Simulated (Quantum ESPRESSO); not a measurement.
# Bands by layer and vacuum level of the (210) face of fcc Al (12-atom slab), part 6 of 11

Aim: the bands that angle-resolved photoemission would see on the (210) face of fcc Al (12-atom slab), and the vacuum level.

Quantum ESPRESSO 7.5; DFT, PBEsol, plane waves, ultrasoft GBRV pseudopotentials, scalar-relativistic.

So far. Step 2 (The crystal that the slab is cut from: self-consistent …): The run ends at a pressure of -2.10 GPa. Step 4 (Projected DOS and spectra): At the Fermi level the DOS is 0.45 states/eV a cell, and on the broadened curves Al 3p holds 59 % of the total there.

## 8. Projected DOS and spectra (continued)

Sums over each group's atoms; left-over states aren't shared out by site. Site centres, by row:

```
       group  element  shell  occupied states  centre of occupied part (eV)  centre up to the window's top (eV)
     layer 1       Al     3s            1.151                        -4.115                              -3.391
     layer 1       Al     3p            1.789                        -2.884                              -1.538
     layer 2       Al     3s             1.02                        -4.586                              -3.423
     layer 2       Al     3p            1.953                        -3.477                              -2.303
     layer 3       Al     3s            0.951                        -4.828                              -3.634
     layer 3       Al     3p            2.008                        -4.125                              -3.006
      middle       Al     3s            3.784                        -4.793                              -3.562
      middle       Al     3p            8.055                        -4.274                              -3.153
other layers       Al     3s            4.963                         -4.67                              -3.519
other layers       Al     3p            9.812                         -3.85                               -2.65
```

Recipe: projected DOS times atomic cross section and asymmetry factor (unpolarised light, 45° from the beam), occupied states only, Fermi edge at 77 K, a Lorentzian width of 0.1 eV growing by 0 eV per eV of binding energy, and a resolution of 0.6 eV. Each atom is damped by exp[−depth/(λ cos θ)], θ = 45° from the normal, λ from the universal curve. Curves are cut 10 eV under the photon energy, above any shell that the free atom's threshold puts out of reach, or at the lower edge of the window: 11.2 eV at 21.2 eV, 11.3 eV at 150 eV, 11.3 eV at 1486.7 eV, 11.3 eV at 2150 eV and 11.3 eV at 5950 eV. Matrix elements of the solid and inelastic losses aren't modelled, nor non-dipole terms, which matter above 3 keV.

How the area divides among the shells (%):

```
shell  21.2 eV  150 eV  1486.7 eV  2150 eV  5950 eV
Al 3s     44.7    42.2       78.9     83.7     92.6
Al 3p     55.3    57.8       21.1     16.3      7.4
```

Cross sections used, in Mb an electron:

```
shell  21.2 eV  150 eV  1486.7 eV  2150 eV  5950 eV
Al 3s     0.15   0.028     3.5e-4   1.4e-4   1.0e-5
Al 3p    0.070   0.018     4.0e-5   1.2e-5   3.1e-7
```

At the Fermi level the DOS is 5.34 states/eV a cell, and on the broadened curves Al 3p holds 69 % of the total there.

## 9. Bands by layer

The bands are solved at chosen points on the fixed potential, and their plane-wave coefficients give each state's share by layer.

Contents of bands.in:

```
&control
  calculation = 'bands'
  prefix = 'pes'
  outdir = './tmp'
  pseudo_dir = './pp'
  verbosity = 'high'
/
&system
  ibrav = 0
  nat = 12
  ntyp = 1
  ecutwfc = 40.0
  ecutrho = 200.0
  occupations = 'smearing'
  nbnd = 29
  smearing = 'fd'
  degauss = 0.00367
/
&electrons
  conv_thr = 1.2e-08
  mixing_beta = 0.3
  electron_maxstep = 120
  mixing_mode = 'local-TF'
  diago_full_acc = .true.
/
ATOMIC_SPECIES
Al 26.9815 al_pbesol_v1.uspp.F.UPF
CELL_PARAMETERS angstrom
 4.959739310 0.000000000 0.000000000
 -8.266233840 3.696771460 0.000000000
 0.000000000 0.000000000 23.960723820
ATOMIC_POSITIONS crystal
Al 1.000000670 0.318735890 0.701619040
Al 0.999999500 0.018616080 0.674364110
Al 0.999999630 0.715904520 0.631973600
Al 1.000002180 0.420287710 0.594010940
Al 1.000000000 0.116666670 0.556687790
Al 1.000000000 0.816666670 0.518895930
Al 1.000000000 0.516666670 0.481104070
Al 1.000000000 0.216666670 0.443312210
Al 0.999997820 0.913045620 0.405989060
Al 1.000000370 0.617428810 0.368026400
Al 1.000000500 0.314717260 0.325635890
Al 0.999999330 0.014597450 0.298380960
K_POINTS crystal
32
 0.50000000 0.00000000 0.00000000 1
 0.45000000 0.00000000 0.00000000 1
 0.40000000 0.00000000 0.00000000 1
 0.35000000 0.00000000 0.00000000 1
 0.30000000 0.00000000 0.00000000 1
 0.25000000 0.00000000 0.00000000 1
 ! [... 24 more points ...]
 0.06250000 0.06250000 0.00000000 1
 0.03125000 0.03125000 0.00000000 1
```

Run with:

```bash
> OMP_NUM_THREADS=1 mpirun -n 8 pw.x -nk 8 -in bands.in > bands.out
```

The log of the run:

```text
[banner, memory and clock lines left out]
Program PWSCF v.7.5 starts

          URL

     Atomic positions and unit cell read from directory:
     ./tmp/pes.save/

     Message from routine setup:
     using ibrav=0 with symmetry is DISCOURAGED, use correct ibrav instead

     G-vector sticks info

     bravais-lattice index     =            0
     lattice parameter (alat)  =       9.3725  a.u.
     unit-cell volume          =    2964.6811 (a.u.)^3
     number of atoms/cell      =           12
     number of atomic types    =            1
     number of electrons       =        36.00
     number of Kohn-Sham states=           29
     kinetic-energy cutoff     =      40.0000  Ry
     charge density cutoff     =     200.0000  Ry
     Exchange-correlation= SLA  PW   PSX  PSC
                           (   1   4  10   8   0   0   0)

     celldm(1)=   9.372549  celldm(2)=   0.000000  celldm(3)=   0.000000
     celldm(4)=   0.000000  celldm(5)=   0.000000  celldm(6)=   0.000000

     crystal axes: (cart. coord. in units of alat)
               a(1) = (   1.000000   0.000000   0.000000 )
               a(2) = (  -1.666667   0.745356   0.000000 )
               a(3) = (   0.000000   0.000000   4.831045 )

     reciprocal axes: (cart. coord. in units 2 pi/alat)
               b(1) = (  1.000000  2.236068 -0.000000 )
               b(2) = (  0.000000  1.341641  0.000000 )
               b(3) = (  0.000000 -0.000000  0.206995 )

     PseudoPot. # 1 for Al read from file:
     ./pp/al_pbesol_v1.uspp.F.UPF
     Pseudo is Ultrasoft + core correction, Zval =  3.0
     Generated by new atomic code, or converted to UPF format
     Using radial grid of  893 points,  3 beta functions with:
                l(1) =   0
                l(2) =   1
                l(3) =   2
     Q(r) pseudized with  8 coefficients,  rinner =    0.900   0.900   0.900
                                                       0.900   0.900

     atomic species   valence    mass     pseudopotential
     Al                3.00    26.98150     Al( 1.00)

      2 Sym. Ops., with inversion, found ( 1 have fractional translation)

                                    s                        frac. trans.

      isym =  1     identity

 cryst.   s( 1) = (     1          0          0      )
                  (     0          1          0      )
                  (     0          0          1      )

 cart.    s( 1) = (  1.0000000  0.0000000  0.0000000 )
                  (  0.0000000  1.0000000  0.0000000 )
                  (  0.0000000  0.0000000  1.0000000 )

      isym =  2     inversion

 cryst.   s( 2) = (    -1          0          0      )    f =(  0.0000000 )
                  (     0         -1          0      )       ( -0.3333333 )
                  (     0          0         -1      )       (  0.0000000 )

 cart.    s( 2) = ( -1.0000000 -0.0000000  0.0000000 )    f =(  0.5555557 )
                  (  0.0000000 -1.0000000  0.0000000 )       ( -0.2484520 )
                  (  0.0000000  0.0000000 -1.0000000 )       (  0.0000000 )

   Cartesian axes

     site n.     atom                  positions (alat units)
         1        Al     tau(   1) = (   0.4687741   0.2375717   3.3895532  )
         2        Al     tau(   2) = (   0.9689727   0.0138756   3.2578834  )
         3        Al     tau(   3) = (  -0.1931748   0.5336037   3.0530929  )
         4        Al     tau(   4) = (   0.2995225   0.3132640   2.8696936  )
         5        Al     tau(   5) = (   0.8055555   0.0869582   2.6893838  )
         6        Al     tau(   6) = (  -0.3611114   0.6087074   2.5068096  )
         7        Al     tau(   7) = (   0.1388887   0.3851006   2.3242354  )
         8        Al     tau(   8) = (   0.6388888   0.1614938   2.1416612  )
         9        Al     tau(   9) = (  -0.5217452   0.6805440   1.9613514  )
        10        Al     tau(  10) = (  -0.0290479   0.4602043   1.7779521  )
        11        Al     tau(  11) = (   0.4754716   0.2345764   1.5731616  )
        12        Al     tau(  12) = (   0.9756702   0.0108803   1.4414918  )

   Crystallographic axes

     site n.     atom                  positions (cryst. coord.)
         1        Al     tau(   1) = (  1.0000007  0.3187359  0.7016190  )
         2        Al     tau(   2) = (  0.9999995  0.0186161  0.6743641  )
         3        Al     tau(   3) = (  0.9999996  0.7159045  0.6319736  )
         4        Al     tau(   4) = (  1.0000022  0.4202877  0.5940109  )
         5        Al     tau(   5) = (  1.0000000  0.1166667  0.5566878  )
         6        Al     tau(   6) = (  1.0000000  0.8166667  0.5188959  )
         7        Al     tau(   7) = (  1.0000000  0.5166667  0.4811041  )
         8        Al     tau(   8) = (  1.0000000  0.2166667  0.4433122  )
         9        Al     tau(   9) = (  0.9999978  0.9130456  0.4059891  )
        10        Al     tau(  10) = (  1.0000004  0.6174288  0.3680264  )
        11        Al     tau(  11) = (  1.0000005  0.3147173  0.3256359  )
        12        Al     tau(  12) = (  0.9999993  0.0145974  0.2983810  )

     number of k points=    32  Fermi-Dirac smearing, width (Ry)=  0.0037
                       cart. coord. in units 2pi/alat
        k(    1) = (   0.5000000   1.1180342   0.0000000), wk =   0.0625000
        k(    2) = (   0.4500000   1.0062308   0.0000000), wk =   0.0625000
        k(    3) = (   0.4000000   0.8944274   0.0000000), wk =   0.0625000
        k(    4) = (   0.3500000   0.7826239   0.0000000), wk =   0.0625000
        k(    5) = (   0.3000000   0.6708205   0.0000000), wk =   0.0625000
        k(    6) = (   0.2500000   0.5590171   0.0000000), wk =   0.0625000
        k(    7) = (   0.2000000   0.4472137   0.0000000), wk =   0.0625000
        k(    8) = (   0.1500000   0.3354103   0.0000000), wk =   0.0625000
        k(    9) = (   0.1000000   0.2236068   0.0000000), wk =   0.0625000
        k(   10) = (   0.0500000   0.1118034   0.0000000), wk =   0.0625000
        k(   11) = (   0.0000000   0.0000000   0.0000000), wk =   0.0625000
        k(   12) = (   0.0000000   0.1118034   0.0000000), wk =   0.0625000
        k(   13) = (   0.0000000   0.2236068   0.0000000), wk =   0.0625000
        k(   14) = (   0.0000000   0.3354102   0.0000000), wk =   0.0625000
        k(   15) = (   0.0000000   0.4472136   0.0000000), wk =   0.0625000
        k(   16) = (   0.0000000   0.5590170   0.0000000), wk =   0.0625000
[...]
cryst. coord.
[...]
k(   25) = (   0.2500000   0.2500000   0.0000000), wk =   0.0625000
        k(   26) = (   0.2187500   0.2187500   0.0000000), wk =   0.0625000
        k(   27) = (   0.1875000   0.1875000   0.0000000), wk =   0.0625000
        k(   28) = (   0.1562500   0.1562500   0.0000000), wk =   0.0625000
        k(   29) = (   0.1250000   0.1250000   0.0000000), wk =   0.0625000
        k(   30) = (   0.0937500   0.0937500   0.0000000), wk =   0.0625000
        k(   31) = (   0.0625000   0.0625000   0.0000000), wk =   0.0625000
        k(   32) = (   0.0312500   0.0312500   0.0000000), wk =   0.0625000

     Dense  grid:   141609 G-vectors     FFT dimensions: (  45,  81, 216)

     Smooth grid:   101407 G-vectors     FFT dimensions: (  40,  72, 192)

     Dynamical RAM for                 wfc:       5.60 MB

     Dynamical RAM for     wfc (w. buffer):       5.60 MB

     Dynamical RAM for           str. fact:       2.16 MB

     Dynamical RAM for           local pot:       0.00 MB

     Dynamical RAM for          nlocal pot:      20.87 MB

     Dynamical RAM for                qrad:       0.32 MB

     Dynamical RAM for          rho,v,vnew:      24.50 MB

     Dynamical RAM for           G-vectors:       8.88 MB

     Dynamical RAM for          h,s,v(r/c):       0.15 MB

     Dynamical RAM for          <psi|beta>:       0.05 MB

     Dynamical RAM for                 psi:      11.21 MB

     Dynamical RAM for                hpsi:      11.21 MB

     Dynamical RAM for                spsi:      11.21 MB

     Dynamical RAM for      wfcinit/wfcrot:      11.23 MB

     Dynamical RAM for           addusdens:      21.34 MB

     The potential is recalculated from file :
     ./tmp/pes.save/charge-density

     negative rho (up, down):  3.227E-04 0.000E+00
     Starting wfcs are   48 randomized atomic wfcs

     Band Structure Calculation
     Davidson diagonalization with overlap

     Computing kpt #:     1  of     4 on this pool

     Computing kpt #:     2  of     4 on this pool

     Computing kpt #:     3  of     4 on this pool

     Computing kpt #:     4  of     4 on this pool

     ethr =  3.33E-11,  avg # of iterations = 57.7

     End of band structure calculation

          k = 0.5000 1.1180 0.0000 ( 12598 PWs)   bands (ev):

    -7.8505  -7.8052  -7.0589  -6.9240  -5.8433  -5.5365  -4.1527  -3.7530
    -1.8856  -1.8148  -1.4467  -0.6515  -0.2180  -0.0653   0.4964   0.5512
     0.8115   1.8956   2.1841   2.3202   2.7420   3.7974   4.2345   4.6529
     4.7903   5.2290   5.2485   5.8155   5.9500

          k = 0.4500 1.0062 0.0000 ( 12642 PWs)   bands (ev):

    -7.7614  -7.7162  -6.9703  -6.8358  -5.7553  -5.4507  -4.0656  -3.6755
    -2.5537  -1.8086  -1.7196  -1.6935  -0.4701  -0.1220   0.5057   1.1687
     1.3390   1.9810   2.4160   2.4305   3.1864   3.5967   4.1832   4.2088
     4.5726   4.7075   4.9112   4.9311   5.1296

          k = 0.4000 0.8944 0.0000 ( 12636 PWs)   bands (ev):

    -7.4944  -7.4494  -6.7049  -6.5720  -5.4919  -5.1960  -3.9636  -3.8046
    -3.5195  -3.0121  -1.9460  -1.5411  -1.3788  -0.2690   0.1114   1.0015
     1.7825   2.6024   2.8333   2.8444   3.0212   3.0699   3.5123   3.6274
     3.8585   4.2340   4.7102   4.9718   5.1247

          k = 0.3500 0.7826 0.0000 ( 12654 PWs)   bands (ev):

    -7.0506  -7.0060  -6.2651  -6.1357  -5.2731  -5.0563  -4.7631  -4.4470
    -3.3767  -3.1340  -2.9621  -1.4574  -1.1004  -1.0766   0.4135   0.7770
     1.2345   1.5858   1.6202   2.2463   2.4159   2.8800   3.2299   3.2985
     3.6032   4.0842   4.9799   5.1197   5.2496

          k = 0.3000 0.6708 0.0000 ( 12654 PWs)   bands (ev):

    -6.4332  -6.4182  -6.3816  -5.6483  -5.6430  -5.4453  -4.4622  -4.4387
    -3.9579  -2.7640  -2.7278  -2.2019  -0.8816  -0.5247  -0.1096   0.4977
     0.5484   1.1195   1.1799   1.2054   1.4154   2.4384   2.5179   3.0129
     3.3458   3.5645   4.4415   4.4729   4.5905

          k = 0.2500 0.5590 0.0000 ( 12652 PWs)   bands (ev):

    -7.3814  -6.5489  -5.6328  -5.6144  -5.2714  -4.8432  -4.7507  -3.6723
[...]
2.8265   3.4278   3.6972   4.4193   4.8075

          k = 0.2000 0.4472 0.0000 ( 12640 PWs)   bands (ev):

[...]
2.7207   3.1917   3.6546   4.5185   4.6843

          k = 0.1500 0.3354 0.0000 ( 12670 PWs)   bands (ev):

[...]
2.5675   3.5662   3.9425   4.2700   4.4977

          k = 0.1000 0.2236 0.0000 ( 12701 PWs)   bands (ev):

[...]
3.3411   3.6856   4.1059   4.1886   4.7165

          k = 0.0500 0.1118 0.0000 ( 12721 PWs)   bands (ev):

[...]
2.9214   3.1792   3.3234   3.6185   3.6311

          k = 0.0000 0.0000 0.0000 ( 12745 PWs)   bands (ev):

[...]
2.6189   2.7993   3.1584   3.5722   3.6285

          k = 0.0000 0.1118 0.0000 ( 12711 PWs)   bands (ev):

[...]
2.8908   3.1322   3.1756   3.4979   3.7453

          k = 0.0000 0.2236 0.0000 ( 12689 PWs)   bands (ev):

[...]
3.3033   3.6187   3.7950   4.2964   4.4412

          k = 0.0000 0.3354 0.0000 ( 12692 PWs)   bands (ev):

[...]
3.3549   3.6792   3.8957   4.1611   4.8767

          k = 0.0000 0.4472 0.0000 ( 12651 PWs)   bands (ev):

[...]
3.1809   3.2521   4.0430   4.5665   4.7169

          k = 0.0000 0.5590 0.0000 ( 12675 PWs)   bands (ev):

[...]
3.1585   4.1175   4.2279   4.6039   4.9123

[...]
k = 0.2500 0.8944 0.0000 ( 12635 PWs)   bands (ev):

[...]
4.1333   4.2740   4.4044   4.7286   4.8990

          k = 0.2188 0.7826 0.0000 ( 12648 PWs)   bands (ev):

[...]
3.6707   3.9312   4.6678   4.9046   5.0199

          k = 0.1875 0.6708 0.0000 ( 12684 PWs)   bands (ev):

[...]
3.2400   3.6036   3.8808   4.7354   5.1985

          k = 0.1562 0.5590 0.0000 ( 12660 PWs)   bands (ev):

[...]
2.8202   3.4142   3.9997   4.2958   4.9747

          k = 0.1250 0.4472 0.0000 ( 12650 PWs)   bands (ev):

[...]
3.0737   3.3715   3.6308   4.1477   4.8012

          k = 0.0938 0.3354 0.0000 ( 12683 PWs)   bands (ev):

[...]
-2.5308  -2.1379  -1.7087  -1.5665  -1.2644  -0.9869  -0.8742  -0.5789
    -0.1794   0.2009   0.8935   0.9930   1.1877   1.5215   2.2497   2.6568
     2.9049   3.4354   3.8793   4.1133   4.8422

          k = 0.0625 0.2236 0.0000 ( 12708 PWs)   bands (ev):

    -9.2936  -8.4423  -7.1505  -5.4196  -3.3575  -2.6972  -2.2813  -1.9630
    -1.8606  -1.8081  -1.4738  -1.3163  -1.1308  -0.9409  -0.6108  -0.2006
     0.2228   0.5020   0.8163   1.1824   1.4687   1.9780   2.2220   2.8629
     3.3511   3.7892   4.0051   4.3196   4.4205

          k = 0.0312 0.1118 0.0000 ( 12723 PWs)   bands (ev):

    -9.5362  -8.6832  -7.3887  -5.6529  -3.5791  -2.7160  -2.2999  -1.9485
    -1.6000  -1.3532  -0.9018  -0.7507  -0.5448  -0.0839   0.0204   0.1920
     0.5906   1.0404   1.2080   1.5153   1.7053   2.6415   2.7116   2.7991
     2.8941   3.2509   3.2950   3.4395   3.6750

     XML data file, pseudopotentials, collected wavefunctions

                                        0.00s GPU  (     310 calls)
```

It took 62 s on 8 MPI ranks of Arm Neoverse V1, shared host; 8.3 min of CPU time.

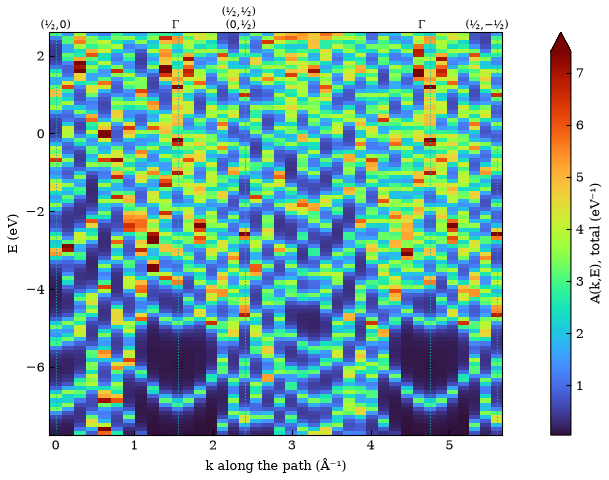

A(k,E), total over k along the path and E. Zero: Fermi level.

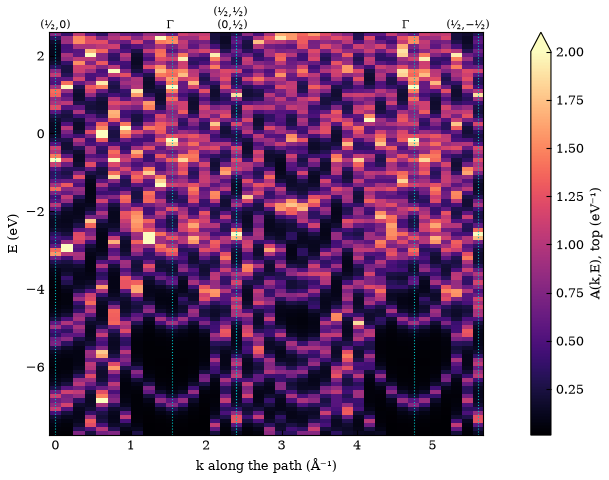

A(k,E), top over k along the path and E. Zero: Fermi level.

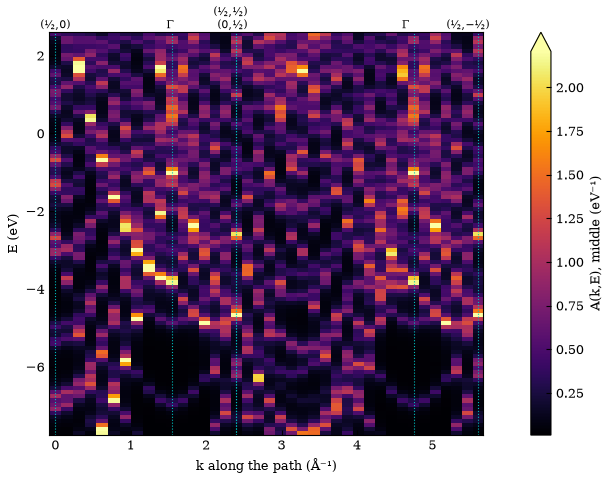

A(k,E), middle over k along the path and E. Zero: Fermi level.

Peaks of A(k,E) at the labelled points: for each region the eleven nearest the zero at most, each over 6 % of that point's highest, and the highest may be left out; weight and spread sum the levels within three half widths or 0.3 eV, so near peaks share levels. Peaks of the spectral function, the first 40 of 151 rows:

```
point  weight on  E (eV)  A (1/eV)  weight near the peak  rms spread of levels (eV)
(½,0)      total   -2.66     3.686                     1                          0
(½,0)      total   -1.86     3.608                     1                          0
(½,0)      total    -1.4     4.586                     2                      0.076
(½,0)      total   -1.28     4.581                     2                      0.076
(½,0)      total   -0.68     6.512                     3                      0.137
(½,0)      total    -0.4     4.082                     2                       0.13
(½,0)      total     0.7     3.851                     2                      0.144
(½,0)      total       1     4.919                     2                      0.068
(½,0)      total    1.08     4.842                     2                      0.068
(½,0)      total    1.54     3.588                     1                          0
(½,0)        top   -2.66     0.481                 0.104                          0
(½,0)        top   -1.86     1.028                 0.288                          0
(½,0)        top   -1.42     1.377                 0.465                      0.062
(½,0)        top   -0.68      2.19                 0.958                      0.132
(½,0)        top    -0.4     1.152                 0.602                      0.129
(½,0)        top     0.7     1.298                 0.612                      0.143
(½,0)        top       1     1.371                 0.558                      0.068
(½,0)        top     1.1     1.401                 0.558                      0.068
(½,0)        top    1.54     1.155                 0.326                          0
(½,0)     middle   -3.04      1.02                  0.33                      0.035
(½,0)     middle   -2.66     1.318                  0.39                          0
(½,0)     middle   -1.84     0.243                 0.046                          0
(½,0)     middle   -1.28     1.453                 0.529                      0.066
(½,0)     middle   -0.66     1.313                 0.477                      0.097
(½,0)     middle     0.7     0.742                 0.334                      0.141
(½,0)     middle       1     0.711                 0.288                      0.068
(½,0)     middle     1.1     0.738                 0.288                      0.068
(½,0)     middle    1.54     0.658                 0.187                          0
    Γ      total    -1.3     4.124                     2                      0.147
    Γ      total   -0.98     7.059                     3                      0.141
    Γ      total    -0.7     4.486                     2                      0.139
    Γ      total   -0.18     8.348                     3                      0.055
    Γ      total    0.26     5.048                     2                      0.084
    Γ      total    0.42     5.276                     3                      0.158
    Γ      total    0.64     5.069                     3                      0.175
    Γ      total    0.84      4.91                     2                      0.106
    Γ      total    1.18     7.465                     3                      0.114
    Γ      total    1.42     5.325                     4                      0.177
    Γ      total    1.58     4.837                     2                       0.09
    Γ        top   -1.94     1.242                 0.362                          0
```

(Part 6 of 11 ends here.)

[Logs are printed without paths, hosts, clocks, repeated set-up lines and the standing remarks that a program may print on its own settings, such as how far it seeks lower states.]

[Hosts, paths, dates, database ids (printed as entryN), source tags and the programs' standing remarks are cut or masked in the printed files.]

[Maps of the electrostatic potential energy from the unnamed code leave out the sawtooth potential of an applied field or a dipole correction, so their vacuum need not be flat; work functions include it.]
